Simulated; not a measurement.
## The (110) face of fcc Au (8-atom slab): surface electronic structure

Wanted: the bands by layer, the work function or ionisation potential, and valence spectra of the (110) face of fcc Au (8-atom slab). Spin–orbit coupling is left out of the bands unless a step names it.

Program: an electronic-structure code. Level of theory: DFT, PBEsol, plane-wave PAW, scalar-relativistic; PAW set soft_1. Results are calculated unless marked as measured.

### Step 1. Starting point

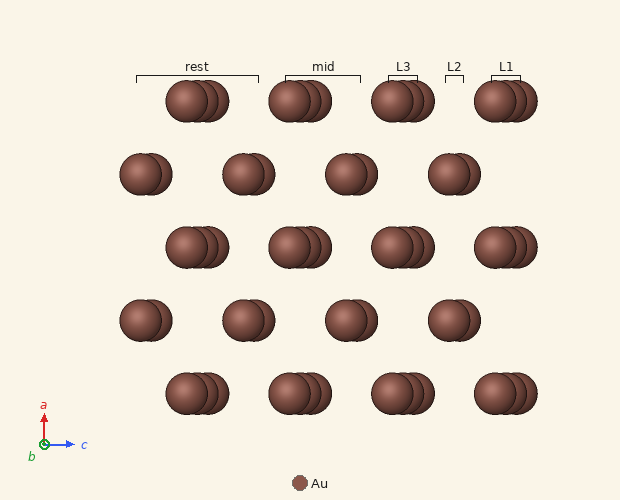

Start, viewed from the side, with the c axis across the page; gold brown. 2×2×1 cells are drawn. Some periodic images of atoms are drawn too.

The cell holds 8 atoms: 8 Au. Cell: a = 4.070 Å, b = 2.878 Å, c = 26.073 Å, α = 90.0°, β = 90.0°, γ = 90.0°. It derives from Au. How the cell was made: stoichiometric; both faces alike. Regions: L1, 1 atom (1 Au); L2, 1 atom (1 Au); L3, 1 atom (1 Au); mid, 2 atoms (2 Au); rest, 3 atoms (3 Au). Vacuum lies along c.

### Step 2. Relaxation

The cut or typed positions aren't at rest, and spectra shift with geometry, so the relaxation comes first. 2 atoms are held to stand for the bulk.

File input.yaml:

```yaml
crystal:
  lattice:
    - [4.07, 0.0, 0.0]
    - [0.0, 2.8779245994, 0.0]
    - [0.0, 0.0, 26.072736098]
  atoms:
    - { symbol: Au, position: [1.0, 0.0, 0.693166073] }
    - { symbol: Au, position: [0.5, 0.5, 0.637975767] }
    - { symbol: Au, position: [1.0, 0.0, 0.58278546] }
    - { symbol: Au, position: [0.5, 0.5, 0.527595153] }
    - { symbol: Au, position: [1.0, 0.0, 0.472404847] }
    - { symbol: Au, position: [0.5, 0.5, 0.41721454] }
    - { symbol: Au, position: [1.0, 0.0, 0.362024233] }
    - { symbol: Au, position: [0.5, 0.5, 0.306833927] }
kpoints:
  mp_grid: { grid: [8, 10, 1] }
scf:
  occupations: { method: fermi_dirac, width: 0.05 }
  n_extra_bands: 8
hamiltonian:
  xc: pbesol
  pseudopotentials: { kind: paw, paw: { folder: soft_1 }, xc_functional: pbe }
output:
  forces: true
  write_potential: true
  volumetric_format: []
relax:
  f_tol: 0.03
  max_steps: 45
  constraints: [{ sites: [3, 4] }]
```

On the command line:

```console
dft run input.yaml --threads 8 --pin off --max-ram 22528MiB --backend cpu --events-out ev --progress --plain --runs-dir out
```

Numbers of over 12 decimals in the logs are rounded to 6 here.

Log:

```text
scf.n_extra_bands = 8 over 76 filled bands (N_el = 152.0): the run solves 84 bands
Engine: dft, aarch64-unknown-linux-gnu
Pseudopotentials: kind: paw
Pseudopotential: Au, paw, valence charge 19, recommended cutoff 420 eV (normal), soft_1/Au.paw
Functional definition: PBEsol
  exchange = pbesol_x
  correlation = pbesol_c
Crystal: 8 atoms, lattice volume = 305.394 Å³
Basis set: ecut = 420 eV, 6003 PW (Γ), exchange–correlation on 60×40×360 points (8 copies of the dense FFT grid, shifted against one another)
Bands: 84, of which v1, the nominal top of the filled ones, is band 76 counted from 1 (75 counted from 0)
Symmetry: 8 space group operations
Space group: Pmmn (ITA 59), of the structure as read, at distance tolerance 6.7e-5 Å
k-points: 30 of 80
Non-local potential: Au, projectors of the file, l = 0: 3, l = 1: 2, l = 2: 2, l = 3: 1
PAW form: soft (Blöchl's): semilocal exchange-correlation on the pseudo side does not see the compensation charge
PAW frozen core: Au, regenerated for the run's functional, and the local potential with it (the file was generated under x = pbe(κ = 0.804, μ = 0.219515), c = pbe(β = 0.066725))
PAW one-centre angular grid: Au, 590 points (default); XC on 64 Gauss nodes
Initial density: superposition of atomic densities (neutral atoms: chi_scale 0, normalization atom)
Initial wavefunctions: pseudopotential atomic-orbital guess
Functional: x = pbesol(κ = 0.804, μ = 0.123457), c = pbesol(β = 0.046)
SCF iter   1: F=—  HF=-104071.262409 eV  |F-HF|=—  |Δ(HF+E_count)|=         —  Δρ=4.90e-2  dr2=9.40e0  ethr=3.10e-3  ⟨swp⟩=6.5  Hψ=9931  notcnv=0
preconditioner: auto → LDOS  [metal: Δε(μ)=0.011 eV  Ē_g=6.744 eV  σ=0.050 eV  W_gap=0.06  n_scr=68 (ndim 8)  ℏωp=19.9 eV  f_vac=0.514  D(μ)=4.01/eV (n_scr^D=12)  β→1.0]
SCF iter   2: F=—  HF=-104070.875522 eV  |F-HF|=—  |Δ(HF+E_count)|=   3.87e-1  Δρ=4.59e-2  dr2=6.92e0  ethr=3.10e-3  ⟨swp⟩=3.1  Hψ=6653  notcnv=0  defer=47
SCF iter   3: F=—  HF=-104068.824751 eV  |F-HF|=—  |Δ(HF+E_count)|=    2.05e0  Δρ=4.73e-3  dr2=9.50e-2  ethr=3.10e-3  ⟨swp⟩=2.1  Hψ=5015  notcnv=0  defer=61
SCF iter   4: F=—  HF=-104068.800402 eV  |F-HF|=—  |Δ(HF+E_count)|=   2.43e-2  Δρ=1.44e-3  dr2=1.98e-2  ethr=6.25e-5  ⟨swp⟩=3.1  Hψ=5263  notcnv=0  defer=61
SCF iter   5: F=—  HF=-104068.797109 eV  |F-HF|=—  |Δ(HF+E_count)|=   3.29e-3  Δρ=4.90e-4  dr2=6.28e-4  ethr=1.31e-5  ⟨swp⟩=2.0  Hψ=3847  notcnv=0  defer=61
SCF iter   6: F=—  HF=-104068.797289 eV  |F-HF|=—  |Δ(HF+E_count)|=   1.80e-4  Δρ=1.14e-4  dr2=6.03e-5  ethr=4.13e-7  ⟨swp⟩=2.2  Hψ=3912  notcnv=0  defer=61
SCF iter   7: F=-104068.797291 eV  HF=-104068.797291 eV  |F-HF|=7.37e-8  |Δ(HF+E_count)|=   1.73e-6  Δρ=3.63e-5  dr2=4.21e-6  ethr=1.48e-8  ⟨swp⟩=13.0  Hψ=25844  notcnv=0
SCF 1 converged in 7 iterations: F = -104068.797291 eV  dr2 = 4.21e-6
  greatest PAW one-centre occupation: 1.000 electrons in one spin orbital (limit 2), on the Au atom at site 6 (counted from 0), in its partial waves of l = 0
relax step   1: F+E_penalty+E_count = -104068.79729067 eV  Δ(F+E_penalty+E_count) = +0.000e0 eV  max|allowed force component| = 6.019e-1 eV/Å  Δτ_max = 0.0000 Å  (7 SCF iters, dr2 threshold 2.25e-5 eV, accepted)
Initial density: handed on by an earlier stage of this run
Initial wavefunctions: those handed on with the density
iter 1 solved again at ethr=8.09e-5 eV; its pass at ethr=3.10e-3 eV (dr2=1.23e-1 eV) is discarded
SCF iter   1: F=—  HF=-104068.895511 eV  |F-HF|=—  |Δ(HF+E_count)|=         —  Δρ=5.44e-3  dr2=1.16e-1  ethr=8.09e-5  ⟨swp⟩=2.1  Hψ=10528  notcnv=0  defer=51
preconditioner: auto → LDOS  [metal: Δε(μ)=0.068 eV  Ē_g=7.189 eV  σ=0.050 eV  W_gap=0.30  n_scr=68 (ndim 8)  ℏωp=19.9 eV  f_vac=0.516  D(μ)=2.92/eV (n_scr^D=10)  β→1.0]
SCF iter   2: F=—  HF=-104068.899038 eV  |F-HF|=—  |Δ(HF+E_count)|=   3.53e-3  Δρ=3.91e-3  dr2=8.33e-2  ethr=7.64e-5  ⟨swp⟩=2.2  Hψ=4236  notcnv=0  defer=51
SCF iter   3: F=—  HF=-104068.875418 eV  |F-HF|=—  |Δ(HF+E_count)|=   2.36e-2  Δρ=6.63e-4  dr2=1.89e-3  ethr=5.48e-5  ⟨swp⟩=2.0  Hψ=4054  notcnv=0  defer=51
SCF iter   4: F=—  HF=-104068.875056 eV  |F-HF|=—  |Δ(HF+E_count)|=   3.62e-4  Δρ=1.76e-4  dr2=2.48e-4  ethr=1.24e-6  ⟨swp⟩=2.9  Hψ=4598  notcnv=0  defer=53
SCF iter   5: F=-104068.875016 eV  HF=-104068.875018 eV  |F-HF|=1.94e-6  |Δ(HF+E_count)|=   3.82e-5  Δρ=3.76e-5  dr2=8.28e-6  ethr=1.49e-8  ⟨swp⟩=11.7  Hψ=24651  notcnv=0
SCF 2 converged in 5 iterations: F = -104068.875016 eV  dr2 = 8.28e-6
  greatest PAW one-centre occupation: 1.000 electrons in one spin orbital (limit 2), on the Au atom at site 4 (counted from 0), in its partial waves of l = 0
relax step   2: F+E_penalty+E_count = -104068.87501585 eV  Δ(F+E_penalty+E_count) = -7.773e-2 eV  max|allowed force component| = 2.332e-1 eV/Å  Δτ_max = 0.1356 Å  (5 SCF iters, dr2 threshold 2.26e-5 eV, accepted)
SCF iter   1: F=—  HF=-104068.891087 eV  |F-HF|=—  |Δ(HF+E_count)|=         —  Δρ=1.57e-3  dr2=1.23e-2  ethr=6.11e-5  ⟨swp⟩=4.4  Hψ=6099  notcnv=0  defer=52
preconditioner: auto → LDOS  [metal: Δε(μ)=0.062 eV  Ē_g=7.184 eV  σ=0.050 eV  W_gap=0.29  n_scr=68 (ndim 8)  ℏωp=19.9 eV  f_vac=0.516  D(μ)=3.43/eV (n_scr^D=10)  β→1.0]
SCF iter   2: F=—  HF=-104068.891394 eV  |F-HF|=—  |Δ(HF+E_count)|=   3.07e-4  Δρ=1.14e-3  dr2=7.94e-3  ethr=8.11e-6  ⟨swp⟩=2.3  Hψ=4827  notcnv=0  defer=53
SCF iter   3: F=—  HF=-104068.889231 eV  |F-HF|=—  |Δ(HF+E_count)|=   2.16e-3  Δρ=1.91e-4  dr2=2.21e-4  ethr=5.22e-6  ⟨swp⟩=2.0  Hψ=3823  notcnv=0  defer=53
SCF iter   4: F=—  HF=-104068.889237 eV  |F-HF|=—  |Δ(HF+E_count)|=   6.13e-6  Δρ=5.53e-5  dr2=2.86e-5  ethr=1.46e-7  ⟨swp⟩=3.0  Hψ=4999  notcnv=0  defer=53
SCF iter   5: F=-104068.889233 eV  HF=-104068.889234 eV  |F-HF|=6.00e-7  |Δ(HF+E_count)|=   2.82e-6  Δρ=1.50e-5  dr2=1.71e-6  ethr=2.24e-9  ⟨swp⟩=10.9  Hψ=23213  notcnv=0
SCF 3 converged in 5 iterations: F = -104068.889233 eV  dr2 = 1.71e-6
relax step   3: F+E_penalty+E_count = -104068.88923326 eV  Δ(F+E_penalty+E_count) = -1.422e-2 eV  max|allowed force component| = 4.360e-2 eV/Å  Δτ_max = 0.0373 Å  (5 SCF iters, dr2 threshold 3.40e-6 eV, accepted)
SCF iter   1: F=—  HF=-104068.889426 eV  |F-HF|=—  |Δ(HF+E_count)|=         —  Δρ=1.80e-4  dr2=1.54e-4  ethr=1.22e-6  ⟨swp⟩=3.0  Hψ=5321  notcnv=0  defer=53
preconditioner: auto → LDOS  [metal: Δε(μ)=0.064 eV  Ē_g=7.184 eV  σ=0.050 eV  W_gap=0.30  n_scr=68 (ndim 8)  ℏωp=19.9 eV  f_vac=0.516  D(μ)=3.37/eV (n_scr^D=10)  β→1.0]
SCF iter   2: F=—  HF=-104068.889438 eV  |F-HF|=—  |Δ(HF+E_count)|=   1.18e-5  Δρ=1.07e-4  dr2=8.65e-5  ethr=1.01e-7  ⟨swp⟩=2.8  Hψ=5169  notcnv=0  defer=53
SCF iter   3: F=—  HF=-104068.889448 eV  |F-HF|=—  |Δ(HF+E_count)|=   1.02e-5  Δρ=3.06e-5  dr2=7.07e-6  ethr=5.69e-8  ⟨swp⟩=2.4  Hψ=4140  notcnv=0  defer=53
SCF iter   4: F=—  HF=-104068.889447 eV  |F-HF|=—  |Δ(HF+E_count)|=   1.41e-6  Δρ=6.21e-6  dr2=3.64e-7  ethr=4.65e-9  ⟨swp⟩=2.7  Hψ=4441  notcnv=0  defer=53
SCF iter   5: F=-104068.889447 eV  HF=-104068.889447 eV  |F-HF|=1.05e-8  |Δ(HF+E_count)|=   7.70e-9  Δρ=1.62e-6  dr2=2.77e-8  ethr=6.58e-11  ⟨swp⟩=10.9  Hψ=19336  notcnv=0
SCF 4 converged in 5 iterations: F = -104068.889447 eV  dr2 = 2.77e-8
relax step   4: F+E_penalty+E_count = -104068.88944659 eV  Δ(F+E_penalty+E_count) = -2.133e-4 eV  max|allowed force component| = 9.283e-3 eV/Å  Δτ_max = 0.0055 Å  (5 SCF iters, accepted)
NSCF: frozen V_eff on 30 k-points
the band table was solved once a step of the walk had ended and its energy, with any forces and stress, was formed, with the checks that follow a solve (12104 applications of the Hamiltonian). They found nothing against the state; the energy, forces and stress were not computed again (output.eigenvalues in the input reference)
WARN: The output density's exchange-correlation potential varies sharply where the density is thin. Do not read a vacuum level from v_tot or v_xc, or from such a field of the output density. On a cell that repeats whose density bears no net charge and no dipole along the vacuum's axis use v_es (v_loc + v_h of the components); under efield.dipole_correction with no amplitude use v_es + v_field, which holds any externa [...]
SCF converged after 5 iterations
Free energy (F): -104068.889447 eV
Harris-Foulkes:  -104068.889447 eV  (|F-HF|=1.05e-8)
Internal energy: -104068.862103 eV  (E = F + TS)
E sigma→0 (E₀):  -104068.875775 eV
Entropy (-TS):   -0.027343 eV (-3.418 meV/atom)
Fermi energy:    6.243541 eV
--- Per-component energies (eV) ---
  E_band       = -3810.544591
  E_kinetic    = 4621.948563
  E_local      = -257237.167756  (includes V_loc(G=0)·N_el)
  E_nonlocal   = 813.073322
  E_hartree    = 126631.568968
  E_xc         = -1708.982382
  E_vxc        = -2083.133950  (∫ρ·V_xc dr)
  E_paw        = -76724.470965  (= ΣΔE_a)
  E_vpaw       = -3188.370312  (= ΣTr[D̂ρ^β])
  E_aug_tail   = 0.013019  (compensation charges beyond the density's cutoff)
  E_ewald      = 99532.678912
  E_core_change = 2.476216  (= ΣΔE_core)
  E_smearing   = -0.027343  (= −TS)
  E_closure    = 0.000000  (closes the sum)
  Σ components = -104068.889447   (vs F -104068.889447, Δ=0.00e0)
--- Forces (eV/Å), atoms counted from 1 ---
  atom   1  Au     0.00000000     0.00000000     0.00202980
  atom   2  Au     0.00000000     0.00000000     0.00476709
  atom   3  Au     0.00000000     0.00000000    -0.00928294
  atom   4  Au     0.00000000     0.00000000     0.14905236
  atom   5  Au     0.00000000     0.00000000    -0.14905236
  atom   6  Au     0.00000000     0.00000000     0.00928294
  atom   7  Au     0.00000000     0.00000000    -0.00476709
  atom   8  Au     0.00000000     0.00000000    -0.00202980
  max |Σ_I F_I| component: 7.81e-18 eV/Å
--- Band table (eV; the first three rows and the last of 30) ---
  k-point 0: bands = [... 72 lower, 4.3070, 4.6734, 4.7321, 4.7522, 5.7808, 7.4986, 8.0637, 9.5528, ... 4 higher]
  k-point 1: bands = [... 72 lower, 4.3987, 4.4894, 4.7414, 4.7976, 5.9440, 7.7275, 8.7919, 9.7684, ... 4 higher]
  k-point 2: bands = [... 72 lower, 4.3314, 4.6688, 4.6978, 4.9447, 6.4107, 8.3384, 10.3166, 10.3788, ... 4 higher]
  k-point 29: bands = [... 72 lower, 6.1300, 6.1300, 7.8294, 7.8294, 9.4091, 9.4091, 9.5513, 9.5513, ... 4 higher]
--- Relaxed structure (4 steps of the walk, 4 accepted, 0 SCFs on fresh bases) ---
  F+E_penalty+E_count = -104068.88944659 eV   max|allowed force component| = 9.283e-3 eV/Å
  atoms:
    - { symbol: Au, position: [1.0, 0, 0.690285] }
    - { symbol: Au, position: [0.5, 0.5, 0.641682] }
    - { symbol: Au, position: [1.0, 0.0, 0.582074] }
    - { symbol: Au, position: [0.5, 0.5, 0.527595] }
    - { symbol: Au, position: [1.0, 0.0, 0.472405] }
    - { symbol: Au, position: [0.5, 0.5, 0.417926] }
    - { symbol: Au, position: [1.0, 0.0, 0.358318] }
    - { symbol: Au, position: [0.5, 0.5, 0.309715] }
```

Elapsed: 22 s, on 8 threads of Arm Neoverse V1, shared host; peak memory 1.5 GiB.

Step by step:

```csv
step,energy less that of the first step (eV),largest force component (eV/Å)
1,0.0000,0.6019
2,-0.0777,0.2332
3,-0.0919,0.0436
4,-0.0922,0.0093
```

The run keeps the 8 symmetry operations that it works with, so distortions that break them were not tested.

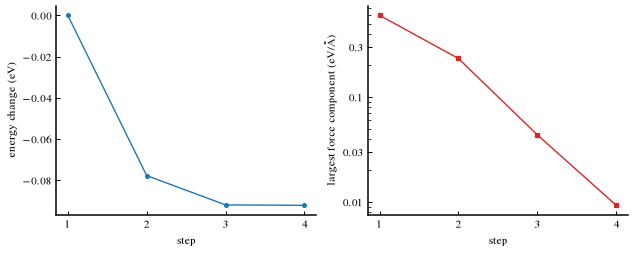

Energy and largest force along the relaxation.

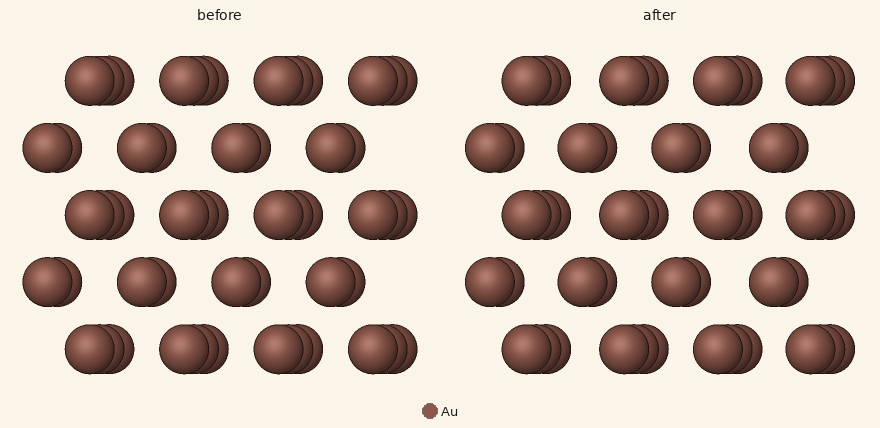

The structure before and after the relaxation, drawn at the same scale.

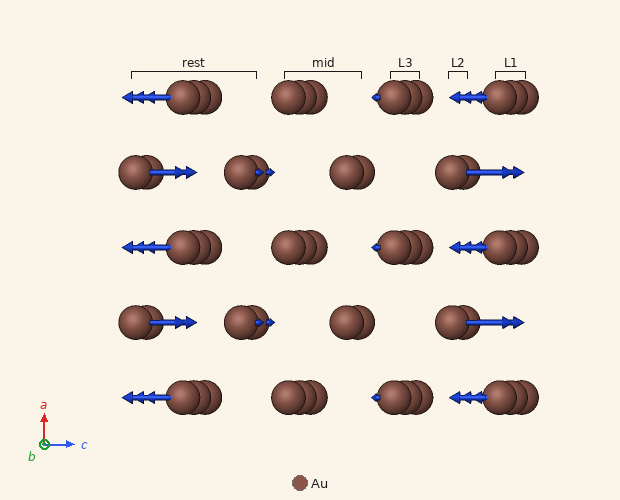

Displacements in the relaxation, exaggerated; the longest in the cell stands for 0.10 Å. 2×2×1 cells are drawn. Some periodic images of atoms are drawn too.

The atoms that moved most (Å):

```csv
atom,dx,dy,dz,length
Au7,0.000,0.000,-0.097,0.097
Au2,0.000,0.000,0.097,0.097
Au8,0.000,0.000,0.075,0.075
Au1,0.000,0.000,-0.075,0.075
Au6,0.000,0.000,0.019,0.019
Au3,0.000,0.000,-0.019,0.019
```

The relaxed structure:

```cif
data_structure
_symmetry_space_group_name_H-M 'P 1'
_symmetry_Int_Tables_number 1
_cell_length_a 4.0700
_cell_length_b 2.8779
_cell_length_c 26.0727
_cell_angle_alpha 90.000
_cell_angle_beta 90.000
_cell_angle_gamma 90.000
_cell_volume 305.39
loop_
_atom_site_label
_atom_site_type_symbol
_atom_site_fract_x
_atom_site_fract_y
_atom_site_fract_z
_atom_site_occupancy
Au1 Au 0.00000 0.00000 0.69029 1
Au2 Au 0.50000 0.50000 0.64168 1
Au3 Au 0.00000 0.00000 0.58207 1
Au4 Au 0.50000 0.50000 0.52760 1
Au5 Au 0.00000 0.00000 0.47240 1
Au6 Au 0.50000 0.50000 0.41793 1
Au7 Au 0.00000 0.00000 0.35832 1
Au8 Au 0.50000 0.50000 0.30971 1
```

Numbers from this step:

```yaml
free_energy: -104068.8894 eV
energy_at_zero_smearing: -104068.8758 eV
smearing_term_ts: 0.02734 eV
fermi_energy: 6.244 eV
symmetry_operations: 8
work_function_upper_face: 5.069 eV
work_function_lower_face: 5.069 eV
```

The relaxation ends 12 meV an atom lower, with a largest force component of 0.0093 eV/Å on the free atoms.

(Part 1 of 2 ends here.)

[Logs are printed without paths, hosts, clocks, repeated set-up lines and the standing remarks that a program may print on its own settings, such as how far it seeks lower states.]

[Hosts, paths, dates, database ids (printed as entryN), source tags and the programs' standing remarks are cut or masked in the printed files.]

[Maps of the electrostatic potential energy from the program leave out the sawtooth potential of an applied field or a dipole correction, so their vacuum need not be flat; work functions include it.]
